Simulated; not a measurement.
**YCO (doublet): geometry optimisation**

Aim: relax a generated start of YCO (doublet) and see which bonds hold.

Program: an electronic-structure code, Gaussian basis. Level of theory: UKS PBE0/def2-TZVP. These are calculated values, not measurements.

**1. The system as given**

3 atoms, charge 0, spin multiplicity 2.

Atoms are counted from 1 here; the program's logs count them from 0.

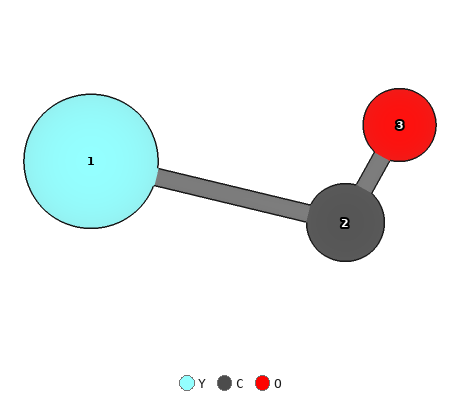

As it starts; yttrium light teal, carbon dark grey, oxygen red; atoms are numbered from 1 in the order of the file.

Geometry (Å):

```
Y    -0.70682   -0.13734   -0.00074
C     2.04870   -0.20575    0.00429
O     2.38971    0.91762    0.00092
```

The start was built by rule and, where that kept it together, relaxed with GFN2-xTB. Sticks and bond lists go by distance. No spin-orbit coupling is included. Elements past krypton take def2 core potentials. 

**2. The run**

in.yaml reads:

```yaml
crystal:
  periodic: [false, false, false]
  atoms:
    - {symbol: Y, position_ang: [-0.706819, -0.137339, -0.000744]}
    - {symbol: C, position_ang: [2.048700, -0.205747, 0.004288]}
    - {symbol: O, position_ang: [2.389715, 0.917620, 0.000916]}
basis:
  gaussian: {orbitals: def2-TZVP}
magnetization: {spin_polarized: true, initial_magnetization: 1}
hamiltonian: {xc: pbe0}
relax: {f_tol: 0.004, max_steps: 80}
```

Run with:

```console
dft run in.yaml --threads 1 --pin off --events-out ev --progress --plain --max-ram 2176MiB
```

What it wrote:

```text
Functional definition: PBE0
  name "PBE0"
  cite "Adamo & Barone, J. Chem. Phys. 110, 6158 (1999) doi:10.1063/1.478522"
  cite "Perdew, Burke & Ernzerhof, Phys. Rev. Lett. 77, 3865 (1996) doi:10.1103/PhysRevLett.77.3865"
  parent pbe
  parameter a = 0.25
  parameter kappa = 0.804
  parameter beta = 0.06672455060314922
  exchange = (1 - a)*pbe_x(kappa = kappa, mu = beta*pi^2/3) + a*exact_x
  correlation = pbe_c(beta = beta)
713 factors; their error is unknown
mean field evaluation 1: about -4093.5979 eV, gradient 6.1e1 eV
mean field evaluation 2: about -3472.2870 eV, gradient 1.9e2 eV
mean field evaluation 4: about -4118.3395 eV, gradient 2.5e1 eV
mean field evaluation 8: about -4120.7860 eV, gradient 3.4e-1 eV
mean field evaluation 16: about -4120.8567 eV, gradient 5.6e-2 eV
mean field evaluation 32: about -4120.8583 eV, gradient 5.2e-4 eV
mean field evaluation 64: about -4120.9648 eV, gradient 6.5e-6 eV
mean field evaluation 96: about -4120.9121 eV, gradient 9.5e-1 eV
mean field evaluation 128: about -4120.9515 eV, gradient 4.0e-1 eV
mean field -4120.96484353 eV, -151.4426647093 hartree, gradient 2.2e-8 eV, S^2 1.058594; 13 other end points of the search recorded, 0 dependent functions left out
the calculation of the forces begins
reference -4120.96487470 eV, -151.4426658549 hartree; 13, 12 occupied and 89, 90 virtual orbitals, 713 factors
relax step   1: F+E_penalty+E_count = -4120.96484353 eV  Δ(F+E_penalty+E_count) = +0.000e0 eV  max|allowed force component| = 1.874e0 eV/Å  Δτ_max = 0.0000 Å  (692 SCF iters, accepted)
these checks for a lower state are left out or cut short: starts, cluster_reference, orbital_swaps, neighbouring_geometries, increment
713 factors; their error is unknown
mean field -4121.09447111 eV, -151.4474284352 hartree, gradient 5.8e-6 eV, S^2 1.078016; 0 other end points of the search recorded, 0 dependent functions left out
the calculation of the forces begins
reference -4121.09450258 eV, -151.4474295916 hartree; 13, 12 occupied and 89, 90 virtual orbitals, 713 factors
relax step   2: F+E_penalty+E_count = -4121.09447111 eV  Δ(F+E_penalty+E_count) = -1.296e-1 eV  max|allowed force component| = 1.179e0 eV/Å  Δτ_max = 0.1331 Å  (79 SCF iters, accepted)
these checks for a lower state are left out or cut short: starts, cluster_reference, orbital_swaps, neighbouring_geometries, increment
713 factors; their error is unknown
mean field evaluation 160: about -4121.1289 eV, gradient 1.8e-5 eV
mean field evaluation 192: about -4121.2004 eV, gradient 2.0e-2 eV
mean field evaluation 224: about -4121.1757 eV, gradient 2.4e-1 eV
mean field -4121.20046557 eV, -151.4513236597 hartree, gradient 4.6e-6 eV, S^2 1.210598; 4 other end points of the search recorded, 0 dependent functions left out
the calculation of the forces begins
reference -4121.20049332 eV, -151.4513246794 hartree; 13, 12 occupied and 89, 90 virtual orbitals, 713 factors
relax step   3: F+E_penalty+E_count = -4121.20046557 eV  Δ(F+E_penalty+E_count) = -1.060e-1 eV  max|allowed force component| = 4.460e0 eV/Å  Δτ_max = 0.1955 Å  (484 SCF iters, accepted)
these checks for a lower state are left out or cut short: starts, cluster_reference, orbital_swaps, neighbouring_geometries, increment
713 factors; their error is unknown
mean field -4121.47040926 eV, -151.4612439073 hartree, gradient 4.4e-6 eV, S^2 1.158859; 0 other end points of the search recorded, 0 dependent functions left out
the calculation of the forces begins
reference -4121.47043635 eV, -151.4612449027 hartree; 13, 12 occupied and 89, 90 virtual orbitals, 713 factors
relax step   4: F+E_penalty+E_count = -4121.47040926 eV  Δ(F+E_penalty+E_count) = -2.699e-1 eV  max|allowed force component| = 2.263e0 eV/Å  Δτ_max = 0.0973 Å  (88 SCF iters, accepted)
these checks for a lower state are left out or cut short: starts, cluster_reference, orbital_swaps, neighbouring_geometries, increment
713 factors; their error is unknown
mean field evaluation 256: about -4121.5752 eV, gradient 6.5e-1 eV
mean field -4121.62236156 eV, -151.4668280513 hartree, gradient 2.5e-7 eV, S^2 1.112679; 0 other end points of the search recorded, 0 dependent functions left out
the calculation of the forces begins
reference -4121.62238831 eV, -151.4668290343 hartree; 13, 12 occupied and 89, 90 virtual orbitals, 713 factors
relax step   5: F+E_penalty+E_count = -4121.62236156 eV  Δ(F+E_penalty+E_count) = -1.520e-1 eV  max|allowed force component| = 8.514e-1 eV/Å  Δτ_max = 0.1276 Å  (144 SCF iters, accepted)
these checks for a lower state are left out or cut short: starts, cluster_reference, orbital_swaps, neighbouring_geometries, increment
713 factors; their error is unknown
mean field evaluation 288: about -4121.6819 eV, gradient 4.9e-6 eV
mean field evaluation 320: about -4121.6819 eV, gradient 1.8e-2 eV
mean field evaluation 352: about -4121.6820 eV, gradient 4.4e-2 eV
mean field evaluation 384: about -4121.6820 eV, gradient 2.6e-3 eV
mean field evaluation 416: about -4121.6821 eV, gradient 2.9e-2 eV
mean field evaluation 448: about -4121.6821 eV, gradient 2.0e-11 eV
mean field -4121.68206920 eV, -151.4690222666 hartree, gradient 2.0e-11 eV, S^2 1.180071; 1 other end points of the search recorded, 0 dependent functions left out
the calculation of the forces begins
reference -4121.68209599 eV, -151.4690232510 hartree; 13, 12 occupied and 89, 90 virtual orbitals, 713 factors
relax step   6: F+E_penalty+E_count = -4121.68206920 eV  Δ(F+E_penalty+E_count) = -5.971e-2 eV  max|allowed force component| = 2.126e-1 eV/Å  Δτ_max = 0.1808 Å  (1324 SCF iters, accepted)
these checks for a lower state are left out or cut short: starts, cluster_reference, orbital_swaps, neighbouring_geometries, increment
713 factors; their error is unknown
mean field -4121.68494876 eV, -151.4691280886 hartree, gradient 2.5e-11 eV, S^2 1.135105; 0 other end points of the search recorded, 0 dependent functions left out
the calculation of the forces begins
reference -4121.68497558 eV, -151.4691290743 hartree; 13, 12 occupied and 89, 90 virtual orbitals, 713 factors
relax step   7: F+E_penalty+E_count = -4121.68494876 eV  Δ(F+E_penalty+E_count) = -2.880e-3 eV  max|allowed force component| = 1.163e-1 eV/Å  Δτ_max = 0.0245 Å  (172 SCF iters, accepted)
these checks for a lower state are left out or cut short: starts, cluster_reference, orbital_swaps, neighbouring_geometries, increment
713 factors; their error is unknown
mean field -4121.68519782 eV, -151.4691372414 hartree, gradient 2.9e-11 eV, S^2 1.144256; 0 other end points of the search recorded, 0 dependent functions left out
the calculation of the forces begins
reference -4121.68522464 eV, -151.4691382269 hartree; 13, 12 occupied and 89, 90 virtual orbitals, 713 factors
relax step   8: F+E_penalty+E_count = -4121.68519782 eV  Δ(F+E_penalty+E_count) = -2.491e-4 eV  max|allowed force component| = 1.830e-2 eV/Å  Δτ_max = 0.0053 Å  (162 SCF iters, accepted)
these checks for a lower state are left out or cut short: starts, cluster_reference, orbital_swaps, neighbouring_geometries, increment
713 factors; their error is unknown
mean field evaluation 480: about -4121.6559 eV, gradient 1.2e-1 eV
mean field -4121.68519993 eV, -151.4691373190 hartree, gradient 1.9e-11 eV, S^2 1.143852; 0 other end points of the search recorded, 0 dependent functions left out
the calculation of the forces begins
reference -4121.68522675 eV, -151.4691383044 hartree; 13, 12 occupied and 89, 90 virtual orbitals, 713 factors
relax step   9: F+E_penalty+E_count = -4121.68519993 eV  Δ(F+E_penalty+E_count) = -2.110e-6 eV  max|allowed force component| = 6.257e-3 eV/Å  Δτ_max = 0.0003 Å  (152 SCF iters, accepted)
these checks for a lower state are left out or cut short: starts, cluster_reference, orbital_swaps, neighbouring_geometries, increment
713 factors; their error is unknown
mean field -4121.68514291 eV, -151.4691352236 hartree, gradient 2.2e-11 eV, S^2 1.144013; 0 other end points of the search recorded, 0 dependent functions left out
the calculation of the forces begins
reference -4121.68516973 eV, -151.4691362089 hartree; 13, 12 occupied and 89, 90 virtual orbitals, 713 factors
relax step  10: F+E_penalty+E_count = -4121.68514291 eV  Δ(F+E_penalty+E_count) = +5.702e-5 eV  max|allowed force component| = 1.472e-2 eV/Å  Δτ_max = 0.0057 Å  (154 SCF iters, rejected (line search))
these checks for a lower state are left out or cut short: starts, cluster_reference, orbital_swaps, neighbouring_geometries, increment
713 factors; their error is unknown
mean field evaluation 512: about -4121.6852 eV, gradient 5.6e-5 eV
mean field -4121.68520023 eV, -151.4691373299 hartree, gradient 7.9e-11 eV, S^2 1.143635; 0 other end points of the search recorded, 0 dependent functions left out
the calculation of the forces begins
reference -4121.68522705 eV, -151.4691383153 hartree; 13, 12 occupied and 89, 90 virtual orbitals, 713 factors
relax step  11: F+E_penalty+E_count = -4121.68520023 eV  Δ(F+E_penalty+E_count) = -2.961e-7 eV  max|allowed force component| = 3.291e-4 eV/Å  Δτ_max = 0.0002 Å  (149 SCF iters, accepted)
713 factors; their error is unknown
mean field evaluation 544: about -4121.6803 eV, gradient 4.5e-1 eV
mean field evaluation 576: about -4121.6844 eV, gradient 2.0e-1 eV
mean field evaluation 608: about -4120.9875 eV, gradient 1.5e-2 eV
mean field evaluation 640: about -4121.6851 eV, gradient 4.5e-3 eV
mean field evaluation 672: about -4121.6852 eV, gradient 3.1e-4 eV
mean field evaluation 704: about -4121.6852 eV, gradient 5.9e-3 eV
mean field evaluation 736: about -4121.6864 eV, gradient 4.6e-2 eV
mean field evaluation 768: about -4121.6851 eV, gradient 2.2e-3 eV
mean field evaluation 800: about -4121.6852 eV, gradient 8.5e-3 eV
mean field evaluation 832: about -4121.6346 eV, gradient 1.6e0 eV
mean field evaluation 864: about -4121.6847 eV, gradient 1.1e-1 eV
mean field evaluation 896: about -4121.6850 eV, gradient 1.1e-2 eV
mean field evaluation 928: about -4121.6852 eV, gradient 6.2e-4 eV
mean field evaluation 960: about -4121.6852 eV, gradient 3.7e-2 eV
mean field -4121.68520023 eV, -151.4691373299 hartree, gradient 9.4e-11 eV, S^2 1.143635; 10 other end points of the search recorded, 0 dependent functions left out
the calculation of the forces begins
reference -4121.68522704 eV, -151.4691383153 hartree; 13, 12 occupied and 89, 90 virtual orbitals, 713 factors
Total energy: -4121.68522704 eV, -151.4691383153 hartree
Atom 0 at    -0.598514    -0.369937     0.000265 Å, force    -0.000023    -0.000006    -0.000000 eV/Å
Atom 1 at     1.614237     0.309742     0.001713 Å, force     0.000329     0.000095     0.000000 eV/Å
Atom 2 at     2.715873     0.634728     0.002481 Å, force    -0.000306    -0.000088    -0.000000 eV/Å
Dipole moment:    -0.311090    -0.086231    -0.000236 e Å
```

Wall time 8 min (1 thread of AMD EPYC 9R45, shared host); peak memory 0.29 GiB.

The steps of the relaxation:

| step | energy from step 1 (eV) | largest force component (eV/Å) |
| --- | --- | --- |
| 1 | 0.0000 | 1.8738 |
| 2 | -0.1296 | 1.1794 |
| 3 | -0.2356 | 4.4604 |
| 4 | -0.5056 | 2.2630 |
| 5 | -0.6575 | 0.8514 |
| 6 | -0.7172 | 0.2126 |
| 7 | -0.7201 | 0.1163 |
| 8 | -0.7204 | 0.0183 |
| 9 | -0.7204 | 0.0063 |
| 10 | -0.7203 | 0.0147 |
| 11 | -0.7204 | 0.0003 |

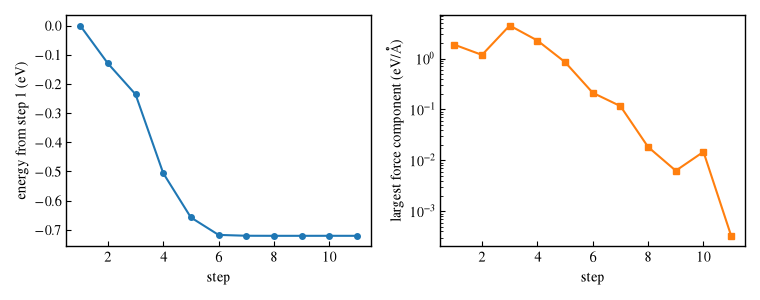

Energy and largest force along the relaxation.

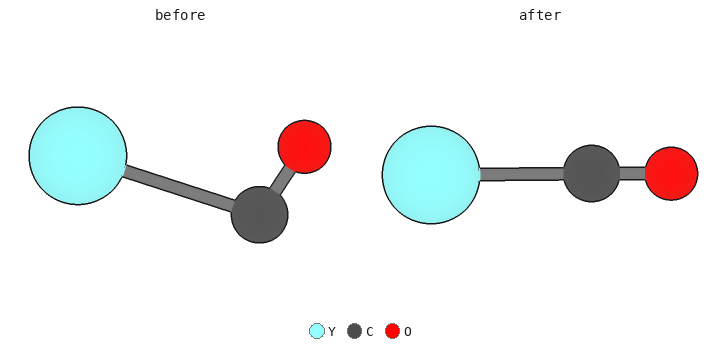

The geometry before (left) and after (right).

Bonds that changed most:

| bond | before (Å) | after (Å) | change (Å) |
| --- | --- | --- | --- |
| Y1–C2 | 2.756 | 2.315 | -0.442 |
| C2–O3 | 1.174 | 1.149 | -0.025 |

Mulliken charges at the end point, from the report:

| atom | value (e) |
| --- | --- |
| Y1 | 0.18 |
| C2 | -0.11 |
| O3 | -0.07 |

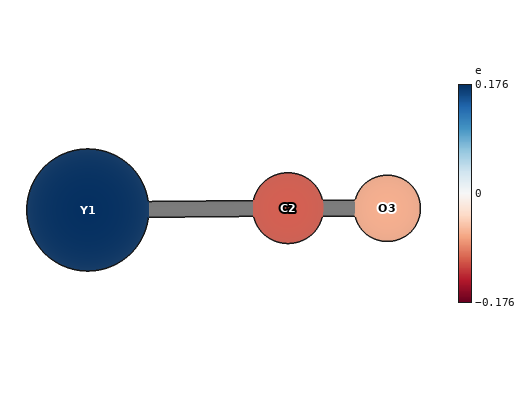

Mulliken charges at the end point, from the report, as colours on the atoms.

At the end: Bond lengths: Y1–C2 2.315 Å, C2–O3 1.149 Å. Angles: Y1–C2–O3 179.4°.

**3. What came out**

| quantity | value |
| --- | --- |
| steps | 11 |
| energy gained | 0.720 eV |
| shift from the start (rms) | 0.477 Å |
| total energy | -4121.6852 eV |
| dipole moment | 1.55 D |
| ⟨S²⟩ | 1.144 |

What this shows: The bonds of the start are those of the end. Y1–C2 went from 2.756 to 2.315 Å. The determinant is spin-contaminated (excess 0.39). No vibrations were run, so this is a stationary point, not a proven minimum, and this spin need not be the ground state's.
